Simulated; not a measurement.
**Preparing KSbO3 (R-3) as a host crystal**

Aim: the runs on the perfect crystal KSbO3 (R-3) that a defect calculation needs first.

Main program and level: unnamed code; plane-wave PAW DFT, r2SCAN; relaxation of the host's cell and atoms, in the first sound run; inputs show where later runs differ.

### 1. The structure

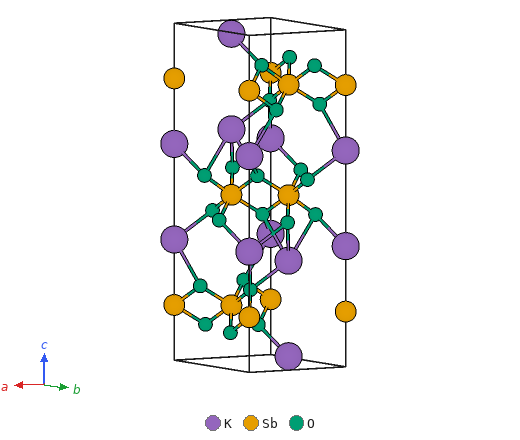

The cell as given, from a free direction (potassium purple, antimony orange, oxygen teal). This picture shows the conventional cell, with its axes. Bonds to atoms that aren't drawn are left out. Some periodic images of atoms are drawn too.

### 2. Host cell relaxation

Cell and atoms are relaxed together, until forces and stress fall under their thresholds.

Input file cell/input.yaml:

```yaml
crystal:
  lattice:
    - [2.698911, 1.558217, 6.0891139]
    - [-2.698911, 1.558217, 6.0891139]
    - [0.0, -3.1164339, 6.0891139]
  atoms:
    - { symbol: K, position: [0.64183221, 0.64183221, 0.64183221] }
    - { symbol: K, position: [0.35816779, 0.35816779, 0.35816779] }
    - { symbol: Sb, position: [0.16389154, 0.16389154, 0.16389154] }
    - { symbol: Sb, position: [0.83610846, 0.83610846, 0.83610846] }
    - { symbol: O, position: [0.44276345, 0.03703455, 0.8331317] }
    - { symbol: O, position: [0.55723655, 0.96296545, 0.1668683] }
    - { symbol: O, position: [0.03703455, 0.8331317, 0.44276345] }
    - { symbol: O, position: [0.96296545, 0.1668683, 0.55723655] }
    - { symbol: O, position: [0.8331317, 0.44276345, 0.03703455] }
    - { symbol: O, position: [0.1668683, 0.55723655, 0.96296545] }
basis:
  ecutwfc: 500
  xc_grid: 2
hamiltonian:
  xc: r2scan
kpoints:
  mp_grid: { grid: [6, 6, 6] }
scf:
  occupations: { method: fixed }
  max_iter: 100
relax:
  f_tol: 0.005
  max_steps: 60
  cell: {}
output:
  forces: true
  stress: true
checkpoint:
  write: "../cell.run"
  compress: false
  write_wavefunctions: false
  write_every: 100000
```

Command:

```console
$ dft run input.yaml --threads 4 --pin off --max-ram 6594MiB --backend cpu --events-out ev --progress --plain --runs-dir out
```

Numbers of over 12 decimals in the logs are rounded to 6 here.

What it wrote:

```text
[... repeated set-up lines and file paths are left out, and long positions are rounded to six places ...]
Engine: dft, aarch64-unknown-linux-gnu
Pseudopotentials: kind: paw
Pseudopotential: K, paw, valence charge 9, recommended cutoff 500 eV (meta_gga), K.paw
Pseudopotential: Sb, paw, valence charge 15, recommended cutoff 500 eV (meta_gga), Sb.paw
Pseudopotential: O, paw, valence charge 6, recommended cutoff 500 eV (meta_gga), O.paw
Functional definition: r2SCAN
  parameter k0 = 0.174
  parameter k1 = 0.065
  parameter a1 = 4.9479
  exchange = r2scan_x(k0 = k0, k1 = k1, a1 = a1)
  correlation = r2scan_c
Crystal: 10 atoms, lattice volume = 153.646 Å³
Basis set: ecut = 500 eV, 3917 PW (Γ), exchange–correlation on 100×100×100 points (8 copies of the dense FFT grid, shifted against one another)
Bands: 52, of which v1, the nominal top of the filled ones, is band 42 counted from 1 (41 counted from 0)
Symmetry: 6 space group operations
Space group: R-3 (ITA 148), of the structure as read, at distance tolerance 5.4e-5 Å
k-points: 40 of 216
Non-local potential: K, projectors of the file, l = 0: 3, l = 1: 2, l = 2: 2
Non-local potential: Sb, projectors of the file, l = 0: 2, l = 1: 2, l = 2: 2, l = 3: 2
Non-local potential: O, projectors of the file, l = 0: 2, l = 1: 2, l = 2: 1
PAW form: soft (Blöchl's): semilocal exchange-correlation on the pseudo side does not see the compensation charge
PAW frozen core: K, regenerated for the run's functional (the file was generated under x = pbe(κ = 0.804, μ = 0.219515), c = pbe(β = 0.066725))
PAW frozen core: Sb, regenerated for the run's functional (the file was generated under x = pbe(κ = 0.804, μ = 0.219515), c = pbe(β = 0.066725))
PAW frozen core: O, regenerated for the run's functional (the file was generated under x = pbe(κ = 0.804, μ = 0.219515), c = pbe(β = 0.066725))
PAW one-centre angular grid: K, 302 points (default); XC on 160 Gauss nodes
PAW one-centre angular grid: Sb, 590 points (default); XC on 160 Gauss nodes
PAW one-centre angular grid: O, 302 points (default); XC on 160 Gauss nodes
Initial density: superposition of atomic densities (neutral atoms: chi_scale 0, normalization atom), corrected by the library's trained network
Initial wavefunctions: pseudopotential atomic-orbital guess
Functional: x = r2scan, c = r2scan; τ floored in thin density (d = 2e-4 eV/Å³)
SCF iter   1: F=—  HF=-19496.712352 eV  |F-HF|=—  |Δ(HF+E_count)|=         —  Δρ=8.29e-3  dr2=9.05e-2  dr2_τ=4.16e-1  ethr=1.77e-3  ⟨swp⟩=4.3  Hψ=8105  notcnv=0  defer=305
preconditioner: auto → Resta (q_TF=auto, 2.467 Å⁻¹)  ε∞=2.6  [insulator: Δε(μ)=3.663 eV  Ē_g=21.845 eV  n_scr=34 (ndim 8)  ℏωp=27.5 eV  f_vac=0.131  ε∞_Penn≈2.6]
SCF iter   2: F=—  HF=-19496.910306 eV  |F-HF|=—  |Δ(HF+E_count)|=   1.98e-1  Δρ=4.70e-3  dr2=1.84e-2  dr2_τ=1.76e-3  ethr=1.08e-4  ⟨swp⟩=3.0  Hψ=3763  notcnv=0  defer=320
SCF iter   3: F=—  HF=-19496.910268 eV  |F-HF|=—  |Δ(HF+E_count)|=   3.79e-5  Δρ=1.00e-3  dr2=9.76e-4  dr2_τ=1.61e-4  ethr=2.19e-5  ⟨swp⟩=3.0  Hψ=3098  notcnv=0  defer=280
automatic band count: iteration 3 solves 51 bands in place of 52: the levels show a gap, and the empty bands left out lie too high to hold charge; the band table lists the bands solved (type scf.n_extra_bands for more)
SCF iter   4: F=—  HF=-19496.910317 eV  |F-HF|=—  |Δ(HF+E_count)|=   4.86e-5  Δρ=1.79e-4  dr2=2.80e-5  dr2_τ=5.11e-6  ethr=1.16e-6  ⟨swp⟩=2.1  Hψ=3192  notcnv=0  defer=280
SCF iter   5: F=—  HF=-19496.910381 eV  |F-HF|=—  |Δ(HF+E_count)|=   6.44e-5  Δρ=5.28e-5  dr2=5.19e-6  dr2_τ=2.42e-7  ethr=3.33e-8  ⟨swp⟩=3.0  Hψ=3646  notcnv=0  defer=231
SCF iter   6: F=—  HF=-19496.910382 eV  |F-HF|=—  |Δ(HF+E_count)|=   2.49e-7  Δρ=1.77e-5  dr2=4.24e-7  dr2_τ=4.04e-8  ethr=6.18e-9  ⟨swp⟩=2.0  Hψ=3500  notcnv=0  defer=232
SCF iter   7: F=-19496.910382 eV  HF=-19496.910382 eV  |F-HF|=1.14e-8  |Δ(HF+E_count)|=   2.90e-8  Δρ=5.13e-6  dr2=4.91e-8  dr2_τ=1.05e-9  ethr=1.19e-10  ⟨swp⟩=5.0  Hψ=6963  notcnv=0
SCF 1 converged in 7 iterations: F = -19496.910382 eV  dr2 = 4.91e-8
  greatest PAW one-centre occupation: 0.995 electrons in one spin orbital (limit 2), on the Sb atom at site 3 (counted from 0), in its partial waves of l = 2
relax step   1: F+E_penalty+E_count = -19496.91038165 eV  Δ(F+E_penalty+E_count) = +0.000e0 eV  max|allowed force component| = 1.451e-2 eV/Å  Δτ_max = 0.0000 Å  P = +0.051 GPa  Ω = 153.646 Å³  (7 SCF iters, dr2 threshold 1.00e-7 eV, accepted)
[... the SCF cycles and remarks between the steps are left out from here to the last step ...]
relax step   2: F+E_penalty+E_count = -19496.91043008 eV  Δ(F+E_penalty+E_count) = -4.843e-5 eV  max|allowed force component| = 1.333e-2 eV/Å  Δτ_max = 0.0066 Å  P = -0.059 GPa  Ω = 154.164 Å³  energy of the carried Pulay correction = -1.875e-4 eV  (7 SCF iters, dr2 threshold 2.28e-8 eV, accepted)
relax step   3: F+E_penalty+E_count = -19496.91061065 eV  Δ(F+E_penalty+E_count) = -1.806e-4 eV  max|allowed force component| = 6.090e-3 eV/Å  Δτ_max = 0.0030 Å  P = -0.006 GPa  Ω = 153.949 Å³  energy of the carried Pulay correction = -1.098e-4 eV  (6 SCF iters, dr2 threshold 1.44e-8 eV, accepted)
relax step   4: F+E_penalty+E_count = -19496.91062742 eV  Δ(F+E_penalty+E_count) = -1.676e-5 eV  max|allowed force component| = 2.932e-3 eV/Å  Δτ_max = 0.0002 Å  P = -0.002 GPa  Ω = 153.931 Å³  energy of the carried Pulay correction = -1.032e-4 eV  (5 SCF iters, dr2 threshold 2.32e-9 eV, accepted)
Initial wavefunctions: pseudopotential atomic-orbital guess (no wavefunctions were taken with the density)
iter 1 solved again at ethr=1.14e-7 eV; its pass at ethr=3.10e-3 eV (dr2=9.54e-5 eV) is discarded
SCF iter   1: F=—  HF=-19496.910670 eV  |F-HF|=—  |Δ(HF+E_count)|=         —  Δρ=7.77e-6  dr2=5.71e-9  dr2_τ=1.76e-8  ethr=1.14e-7  ⟨swp⟩=3.0  Hψ=14136  notcnv=0  defer=320
eigensolver tolerance schedule: the retry pair's looser diagonalisation over-reported the residual by 16700.79 of it (diagonalisation noise at 1.58 of the residual, at the tolerance the schedule requests for it); [...]
SCF iter   2: F=—  HF=-19496.910720 eV  |F-HF|=—  |Δ(HF+E_count)|=   5.01e-5  Δρ=3.98e-6  dr2=1.52e-9  dr2_τ=8.48e-9  ethr=6.80e-12  ⟨swp⟩=3.2  Hψ=4383  notcnv=0  defer=312
SCF iter   3: F=—  HF=-19496.910720 eV  |F-HF|=—  |Δ(HF+E_count)|=   2.81e-8  Δρ=4.28e-7  dr2=1.15e-10  dr2_τ=6.74e-11  ethr=1.81e-12  ⟨swp⟩=2.0  Hψ=3658  notcnv=0  defer=312
SCF iter   4: F=-19496.910720 eV  HF=-19496.910720 eV  |F-HF|=3.64e-12  |Δ(HF+E_count)|=  1.46e-10  Δρ=1.25e-7  dr2=1.21e-11  dr2_τ=4.58e-12  ethr=1.00e-12  ⟨swp⟩=4.8  Hψ=6888  notcnv=0
SCF 5 converged in 4 iterations: F = -19496.910720 eV  dr2 = 1.21e-11
relax step   5: F+E_penalty+E_count = -19496.91071965 eV  Δ(F+E_penalty+E_count) = -9.223e-5 eV  max|allowed force component| = 2.938e-3 eV/Å  Δτ_max = 0.0000 Å  P = -0.002 GPa  Ω = 153.931 Å³  stress off target by 3.74e-3 GPa  SCF on the basis re-selected at this cell (its energy is not comparable with the rows above)  (4 SCF iters)
basis re-selected at this cell: Δ(F+E_penalty+E_count) = -9.223e-5 eV, ΔP = -0.000 GPa vs the last step (what re-selecting the basis moved, of the pressure what is left beyond the Pulay correction that the steps carried, after the strain that the cell walked [...]
SCF converged after 4 iterations
Free energy (F): -19496.910720 eV
Harris-Foulkes:  -19496.910720 eV  (|F-HF|=3.64e-12)
Internal energy: -19496.910720 eV  (E = F + TS)
E sigma→0 (E₀):  -19496.910720 eV
Fermi energy:    5.024986 eV
--- Per-component energies (eV) ---
  E_band       = -677.839755
  E_kinetic    = 1989.038335
  E_local      = -7785.041693  (includes V_loc(G=0)·N_el)
  E_nonlocal   = 1055.009158
  E_hartree    = 3260.122345
  E_xc         = -964.444354
  E_vxc        = -1214.512898  (∫ρ·V_xc dr)
  E_paw        = -11759.875344  (= ΣΔE_a)
  E_vpaw       = -1319.345228  (= ΣTr[D̂ρ^β])
  E_aug_tail   = 0.005974  (compensation charges beyond the density's cutoff)
  E_vtau       = 76.762147  (kinetic-family band-sum trace: ∫τ·v_τ [+ j·A + Jᵃ·Aᵃ] dr)
  E_ewald      = -5292.153199
  E_core_change = 0.428058  (= ΣΔE_core)
  E_smearing   = -0.000000  (= −TS)
  E_closure    = -0.000000  (closes the sum)
  Σ components = -19496.910720   (vs F -19496.910720, Δ=0.00e0)
--- Forces (eV/Å), atoms counted from 1 ---
  atom   1  K     -0.00000000    -0.00000000    -0.00078281
  atom   2  K      0.00000000     0.00000000     0.00078281
  atom   3  Sb    -0.00000000     0.00000000     0.00293790
  atom   4  Sb     0.00000000    -0.00000000    -0.00293790
  atom   5  O      0.00067413     0.00169248     0.00040762
  atom   6  O     -0.00067413    -0.00169248    -0.00040762
  atom   7  O      0.00112867    -0.00143005     0.00040762
  atom   8  O     -0.00112867     0.00143005    -0.00040762
  atom   9  O     -0.00180279    -0.00026243     0.00040762
  atom  10  O      0.00180279     0.00026243    -0.00040762
  max |Σ_I F_I| component: 4.34e-18 eV/Å
--- Stress (GPa, compression-positive) ---
       -0.003742      -0.000010       0.000000
        0.000010      -0.003742       0.000000
       -0.000000       0.000000       0.001208
  P = ⅓ Tr σ = -0.0021 GPa (-0.021 kbar)
--- Relaxed structure (4 steps of the walk, 4 accepted, 1 SCFs on fresh bases) ---
  F+E_penalty+E_count = -19496.91071965 eV   max|allowed force component| = 2.938e-3 eV/Å   (the final SCF, on the basis selected at the relaxed cell)
  cell:  # Å, volume = 153.9309 Å³
    - [2.698704, 1.558097, 6.101335]
    - [-2.698704, 1.558097, 6.101335]
    - [0, -3.116195, 6.101335]
  atoms:
    - { symbol: K, position: [0.641639, 0.641639, 0.641639] }
    - { symbol: K, position: [0.358361, 0.358361, 0.358361] }
    - { symbol: Sb, position: [0.163976, 0.163976, 0.163976] }
    - { symbol: Sb, position: [0.836024, 0.836024, 0.836024] }
    - { symbol: O, position: [0.442703, 0.037720, 0.833036] }
    - { symbol: O, position: [0.557297, 0.962280, 0.166964] }
    - { symbol: O, position: [0.037720, 0.833036, 0.442703] }
    - { symbol: O, position: [0.962280, 0.166964, 0.557297] }
    - { symbol: O, position: [0.833036, 0.442703, 0.037720] }
    - { symbol: O, position: [0.166964, 0.557297, 0.962280] }
```

The job ended after 31 s (4 threads of Arm Neoverse V2, shared host; peak memory 0.85 GiB; 2 min of CPU time).

Step by step:

```tsv
step	energy less that of the first step (eV)	largest force component (eV/Å)	pressure (GPa)	volume (Å³)
1	0.0000	0.0145	0.05	153.65
2	0.0000	0.0133	-0.06	154.16
3	-0.0002	0.0061	-0.01	153.95
4	-0.0002	0.0029	0.00	153.93
5*	-0.0003	0.0029	0.00	153.93
```

Relaxation steps marked * repeat the geometry before them on a plane-wave basis chosen anew for their cell, so energy and pressure can jump there.

Forces are held to the 6 operations that the run works with; a distortion that breaks them can't arise in this run.

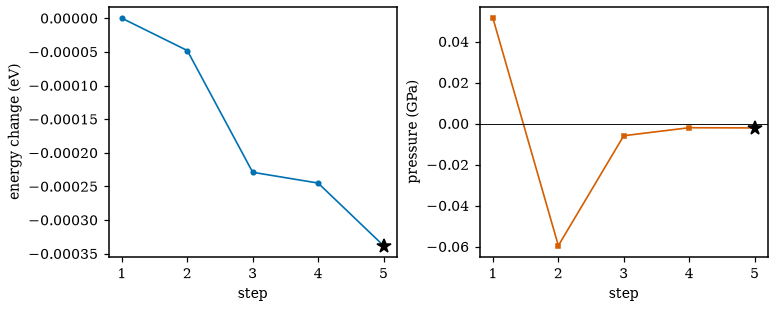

Energy and pressure along the relaxation. Stars mark steps on a basis chosen anew.

```tsv
conventional cell, symmetrised	before	after	change
a (Å)	5.398	5.397	-0.0 %
b (Å)	5.398	5.397	-0.0 %
c (Å)	18.267	18.304	+0.2 %
volume (Å³/atom)	15.36	15.39	+0.2 %
```

Numbers from this step:

```
pressure : -0.002092 GPa
```

(Part 1 of 2 ends here.)

[Logs are printed without paths, hosts, clocks, repeated set-up lines and the standing remarks that a program may print on its own settings, such as how far it seeks lower states.]

[Hosts, paths, dates, database ids (printed as entryN), source tags and the programs' standing remarks are cut or masked in the printed files.]

[Runs of the host that timed out are not shown.]

[For some hosts the program warned that the k-mesh of the response run may be too coarse for force constants and the static dielectric constant; such warnings are not always shown.]
